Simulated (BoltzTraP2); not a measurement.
# BaC₂: Seebeck coefficient across the gap

BaC₂ (space group R3̄m, No. 166), with a = 5.083 Å and c = 7.362 Å. Bands from the unnamed code with LDA, interpolated and summed by BoltzTraP2 with a constant relaxation time.

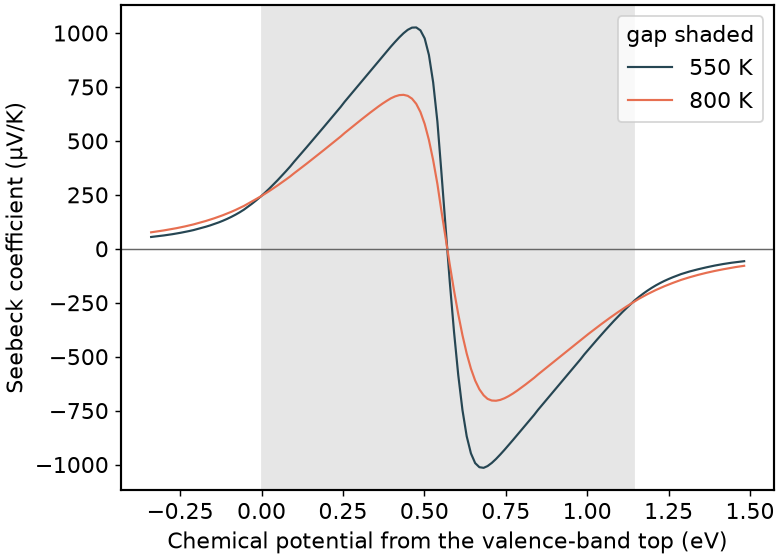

At 550 K S reaches 1027 µV/K on the hole side of the gap and −1014 µV/K on the electron side. It passes through zero at 0.57 eV, where the parts of holes and electrons cancel, close to the middle of the gap. The rule of Goldsmid and Sharp, E_g ≈ 2e|S|T at the largest |S|, gives 1.13 eV; the gap of these bands is 1.14 eV. LDA tends to make gaps too small, and the peaks with them. The structure is taken as given: this run doesn't tell whether it is the form that the compound takes at room conditions.

Values given without a source come from calculations.

Measured cost of this study's runs, whether or not they are used above (LDA, BaC2, 3 atoms), all on 2 threads of Arm Neoverse V2, shared host:

| program | run | k-mesh | cutoff | dense mesh | wall time |
| --- | --- | --- | --- | --- | --- |
| unnamed code | SCF | 9×9×9 | 420 eV | – | 2.3 s |
| unnamed code | SCF, dense-mesh levels and bands, from a saved state | 9×9×9 | 420 eV | 18×18×18 | 11 s |
| BoltzTraP2 | BoltzTraP2 interpolation and integration | – | – | 18×18×18 | 6.3 s |
